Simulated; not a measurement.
**CH₇NOSi₂: single points with varied inputs**

Aim: run CH₇NOSi₂ under a spread of inputs, and see what each costs and gives.

Computed with an electronic-structure code, Gaussian basis. Level: the settings change from run to run.

## 1. The geometry

An earlier PBE0-D4 in a triple-zeta def2 set relaxation fixed the geometry.

12 atoms, charge 0, spin multiplicity 1.

Atoms are counted from 1 here; the program's logs count them from 0.

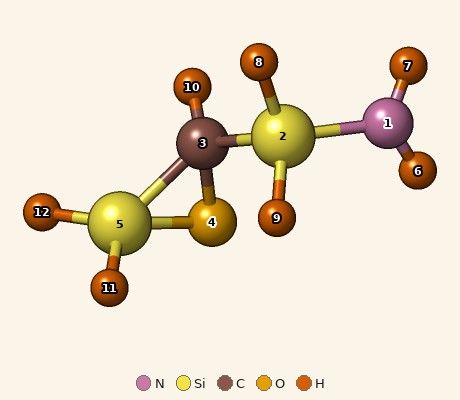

The geometry (nitrogen pink, silicon yellow, carbon brown, oxygen amber, hydrogen orange); atoms are numbered from 1 in the order of the file.

## 2. wB97/6-31G

Options: charge +1, multiplicity 2, high accuracy.

in.yaml

```yaml
crystal:
  periodic: [false, false, false]
  atoms:
    - {symbol: N, position_ang: [-0.572864, -0.131134, 2.318411]}
    - {symbol: Si, position_ang: [-0.808967, -0.458766, 0.649752]}
    - {symbol: C, position_ang: [0.069794, 0.651163, -0.568097]}
    - {symbol: O, position_ang: [1.565076, 0.513340, -0.527317]}
    - {symbol: Si, position_ang: [0.980781, 0.012858, -1.996640]}
    - {symbol: H, position_ang: [0.341814, -0.261023, 2.721268]}
    - {symbol: H, position_ang: [-1.044148, 0.648532, 2.748200]}
    - {symbol: H, position_ang: [-2.265980, -0.338892, 0.372418]}
    - {symbol: H, position_ang: [-0.315540, -1.836439, 0.388343]}
    - {symbol: H, position_ang: [-0.227033, 1.701637, -0.611763]}
    - {symbol: H, position_ang: [1.063278, -1.430875, -2.302647]}
    - {symbol: H, position_ang: [1.290990, 0.874300, -3.158028]}
basis:
  gaussian: {orbitals: 6-31G}
total_charge: 1
magnetization: {spin_polarized: true, initial_magnetization: 1}
hamiltonian: {xc: {name: wB97}}
accuracy: high
```

On the command line:

```
dft run in.yaml --threads 4 --pin off --events-out ev --progress --plain --max-ram 10444MiB
```

The program printed:

```text
Functional definition: wB97
  name "wB97"
  cite "Chai & Head-Gordon, J. Chem. Phys. 128, 084106 (2008) doi:10.1063/1.2834918"
  cite "Becke, J. Chem. Phys. 107, 8554 (1997) doi:10.1063/1.475007"
  parameter omega = 0.4/bohr
  parameter cx1 = 1.13116
  parameter cx2 = -2.74915
  parameter cx3 = 12.0900
  parameter cx4 = -5.71642
  parameter css1 = -2.55352
  parameter css2 = 11.8926
  parameter css3 = -26.9452
  parameter css4 = 17.0927
  parameter cos1 = 3.99051
  parameter cos2 = -17.0066
  parameter cos3 = 1.07292
  parameter cos4 = 8.88211
  # The coefficients of nought are those of the uniform gas.
  exchange = spin_sum(e_x_unif_sr(omega)*poly(b97_u_x, 1, cx1, cx2, cx3, cx4)) + exact_x_lr(omega)
  correlation = spin_sum(e_c_pw_same_spin*poly(b97_u_same, 1, css1, css2, css3, css4))
      + integral(e_c_pw_opposite_spin*poly(b97_u_opposite, 1, cos1, cos2, cos3, cos4))
1764 factors; integrals over basis functions are off by at most 3.9e-9 eV
592 factors; integrals over basis functions are off by at most 2.6e-9 eV
mean field evaluation 1: about -20416.2362 eV, gradient 5.0e1 eV
mean field evaluation 2: about -20410.8697 eV, gradient 6.4e1 eV
mean field evaluation 4: about -20426.9078 eV, gradient 4.4e0 eV
mean field evaluation 8: about -20427.0584 eV, gradient 4.7e-1 eV
mean field evaluation 16: about -20427.0898 eV, gradient 1.6e-2 eV
mean field evaluation 32: about -20427.0898 eV, gradient 3.4e-6 eV
mean field -20427.08983769 eV, -750.6817055563 hartree, gradient 9.4e-8 eV, S^2 0.766187; 4 other end points of the search recorded, 0 dependent functions left out
reference -20427.08983660 eV, -750.6817055164 hartree; 28, 27 occupied and 39, 40 virtual orbitals, 1764 factors
Total energy: -20427.08983660 eV, -750.6817055164 hartree
```

It took 68 s on 4 threads, shared host; peak memory 0.84 GiB.

⟨S²⟩ 0.766.

## 3. rPW86-PBE/6-31G

Set apart from the defaults: unrestricted orbitals.

in.yaml, as its differences from that of step 2:

```diff
@@ -17,5 +17,4 @@
   gaussian: {orbitals: 6-31G}
-total_charge: 1
-magnetization: {spin_polarized: true, initial_magnetization: 1}
-hamiltonian: {xc: {name: wB97}}
-accuracy: high
+magnetization: {spin_polarized: true, initial_magnetization: 0}
+hamiltonian: {xc: {name: rPW86-PBE}}
+output: {forces: true}
```

The command is unchanged.

The program printed, shortened:

```text
Functional definition: rPW86-PBE
  name "rPW86-PBE"
  cite "Murray, Lee & Langreth, J. Chem. Theory Comput. 5, 2754 (2009) doi:10.1021/ct900365q"
  cite "Perdew, Burke & Ernzerhof, Phys. Rev. Lett. 77, 3865 (1996) doi:10.1103/PhysRevLett.77.3865"
  parent pbe
[...]
838 factors; integrals over basis functions are off by at most 2.4e-4 eV
[...]
mean field -20463.72539592 eV, -752.0280374888 hartree, gradient 3.0e-5 eV, S^2 0.000000; 0 other end points of the search recorded, 0 dependent functions left out
[...]
reference -20463.72550717 eV, -752.0280415771 hartree; 28, 28 occupied and 39, 39 virtual orbitals, 838 factors
Total energy: -20463.72550717 eV, -752.0280415771 hartree
Atom 0 at    -0.572864    -0.131134     2.318411 Å, force     0.332616     0.577471     1.250943 eV/Å
Atom 1 at    -0.808967    -0.458766     0.649752 Å, force    -0.508104    -0.683919    -1.033286 eV/Å
Atom 2 at     0.069794     0.651163    -0.568097 Å, force    -1.689201     1.042725     0.595176 eV/Å
Atom 3 at     1.565076     0.513340    -0.527317 Å, force     3.010424     1.114539     3.707308 eV/Å
Atom 4 at     0.980781     0.012858    -1.996640 Å, force    -0.712423    -1.643078    -4.526830 eV/Å
Atom 5 at     0.341814    -0.261023     2.721268 Å, force     0.370141    -0.297499     0.306894 eV/Å
Atom 6 at    -1.044148     0.648532     2.748200 Å, force    -0.396056     0.234505     0.330900 eV/Å
Atom 7 at    -2.265980    -0.338892     0.372418 Å, force    -0.464260     0.029575    -0.079669 eV/Å
Atom 8 at    -0.315540    -1.836439     0.388343 Å, force     0.147883    -0.390132    -0.101223 eV/Å
Atom 9 at    -0.227033     1.701637    -0.611763 Å, force    -0.150027     0.173420     0.003191 eV/Å
Atom 10 at     1.063278    -1.430875    -2.302647 Å, force    -0.017457    -0.438310    -0.089908 eV/Å
Atom 11 at     1.290990     0.874300    -3.158028 Å, force     0.076465     0.280701    -0.363497 eV/Å
Dipole moment:    -0.136697     0.184417    -0.173909 e Å
```

It took 14 s on 4 threads, shared host.

Largest force 4.904 eV/Å, dipole 1.38 D, ⟨S²⟩ 0.000.

## 4. B97M-V/cc-pVDZ

Set apart from the defaults: charge +1, multiplicity 2, atoms shaken by 0.03 Å.

in.yaml

```yaml
crystal:
  periodic: [false, false, false]
  atoms:
    - {symbol: N, position_ang: [-0.597939, -0.085768, 2.337740]}
    - {symbol: Si, position_ang: [-0.787360, -0.449385, 0.667240]}
    - {symbol: C, position_ang: [0.087148, 0.630236, -0.597639]}
    - {symbol: O, position_ang: [1.557892, 0.537739, -0.506391]}
    - {symbol: Si, position_ang: [0.971827, 0.066965, -2.045931]}
    - {symbol: H, position_ang: [0.348564, -0.343526, 2.676039]}
    - {symbol: H, position_ang: [-1.051107, 0.669515, 2.735366]}
    - {symbol: H, position_ang: [-2.236666, -0.359782, 0.335998]}
    - {symbol: H, position_ang: [-0.315330, -1.835965, 0.365701]}
    - {symbol: H, position_ang: [-0.190969, 1.726632, -0.566669]}
    - {symbol: H, position_ang: [1.042197, -1.359248, -2.296422]}
    - {symbol: H, position_ang: [1.240270, 0.908091, -3.126991]}
basis:
  gaussian: {orbitals: cc-pVDZ}
total_charge: 1
magnetization: {spin_polarized: true, initial_magnetization: 1}
hamiltonian: {xc: {name: B97M-V}}
output: {forces: true}
```

The command is unchanged.

The program printed, shortened:

```text
Functional definition: B97M-V
  name "B97M-V"
  cite "Mardirossian & Head-Gordon, J. Chem. Phys. 142, 074111 (2015) doi:10.1063/1.4907719"
  cite "Becke, J. Chem. Phys. 107, 8554 (1997) doi:10.1063/1.475007"
  cite "Vydrov & Van Voorhis, J. Chem. Phys. 133, 244103 (2010) doi:10.1063/1.3521275"
  # Of w^i u^j: cxij and so on, Table III.
[...]
  gx(w, u) = cx00 + cx01*u + cx02*u^2 + (cx10 + cx11*u)*w
  gss(w, u) = css00 + css02*u^2 + css10*w + (css32*w^3 + css42*w^4)*u^2
  gos(w, u) = cos00 + cos01*u + cos03*u^3 + cos10*w + cos32*w^3*u^2
[...]
      + integral(e_c_pw_mod_opposite_spin*gos(b97_w_opposite, b97_u_opposite)) + vv10(b, c)
1395 factors; their error is unknown
[...]
mean field -20429.13588147 eV, -750.7568962782 hartree, gradient 3.8e-5 eV, S^2 0.755334; 4 other end points of the search recorded, 0 dependent functions left out
[...]
Atom 2 at     0.087148     0.630236    -0.597639 Å, force     0.957101     2.762573     0.809353 eV/Å
Atom 3 at     1.557892     0.537739    -0.506391 Å, force    -0.654016     0.561876     0.389297 eV/Å
Atom 4 at     0.971827     0.066965    -2.045931 Å, force     0.147741    -2.047226    -0.651493 eV/Å
Atom 5 at     0.348564    -0.343526     2.676039 Å, force    -0.992023     0.562468     0.544990 eV/Å
Atom 6 at    -1.051107     0.669515     2.735366 Å, force    -0.923277     1.971685     1.561101 eV/Å
Atom 7 at    -2.236666    -0.359782     0.335998 Å, force     0.016040     0.273329     0.023711 eV/Å
Atom 8 at    -0.315330    -1.835965     0.365701 Å, force     0.248362     0.204333     0.297519 eV/Å
Atom 9 at    -0.190969     1.726632    -0.566669 Å, force    -0.014279    -1.002667     0.457221 eV/Å
Atom 10 at     1.042197    -1.359248    -2.296422 Å, force    -0.047455    -0.537942     0.003775 eV/Å
Atom 11 at     1.240270     0.908091    -3.126991 Å, force     0.349872     1.210149    -1.189992 eV/Å
Dipole moment:    -0.190157     0.164117     0.197158 e Å
```

It took 51 s on 4 threads, shared host.

Largest force 3.660 eV/Å, ⟨S²⟩ 0.755.

## 5. revPBE0/cc-pVDZ

This run has D3(BJ) with three-body dispersion, the search for lower states set to full.

in.yaml

```yaml
crystal:
  periodic: [false, false, false]
  atoms:
    - {symbol: N, position_ang: [-0.572864, -0.131134, 2.318411]}
    - {symbol: Si, position_ang: [-0.808967, -0.458766, 0.649752]}
    - {symbol: C, position_ang: [0.069794, 0.651163, -0.568097]}
    - {symbol: O, position_ang: [1.565076, 0.513340, -0.527317]}
    - {symbol: Si, position_ang: [0.980781, 0.012858, -1.996640]}
    - {symbol: H, position_ang: [0.341814, -0.261023, 2.721268]}
    - {symbol: H, position_ang: [-1.044148, 0.648532, 2.748200]}
    - {symbol: H, position_ang: [-2.265980, -0.338892, 0.372418]}
    - {symbol: H, position_ang: [-0.315540, -1.836439, 0.388343]}
    - {symbol: H, position_ang: [-0.227033, 1.701637, -0.611763]}
    - {symbol: H, position_ang: [1.063278, -1.430875, -2.302647]}
    - {symbol: H, position_ang: [1.290990, 0.874300, -3.158028]}
basis:
  gaussian: {orbitals: cc-pVDZ}
hamiltonian: {xc: {name: revPBE0}, dispersion: d3bjatm}
scf: {lower_state_search: full}
```

The command is unchanged.

The program printed, shortened:

```text
Functional definition: revPBE0
  name "revPBE0"
  cite "Zhang & Yang, Phys. Rev. Lett. 80, 890 (1998) doi:10.1103/PhysRevLett.80.890"
  cite "Adamo & Barone, J. Chem. Phys. 110, 6158 (1999) doi:10.1063/1.478522"
  cite "Perdew, Burke & Ernzerhof, Phys. Rev. Lett. 77, 3865 (1996) doi:10.1103/PhysRevLett.77.3865"
[...]
1062 factors; integrals over basis functions are off by at most 1.3e-3 eV
[...]
mean field -20437.76522850 eV, -751.0740189326 hartree, gradient 3.6e-5 eV, S^2 0.000000; 0 other end points of the search recorded, 0 dependent functions left out
reference -20437.76526812 eV, -751.0740203886 hartree; 28, 28 occupied and 85, 85 virtual orbitals, 1062 factors
Total energy: -20438.34267427 eV, -751.0952396730 hartree
```

Run time: 7 s. Hardware: 4 threads, shared host.

(Continued in part 2 of 2.)
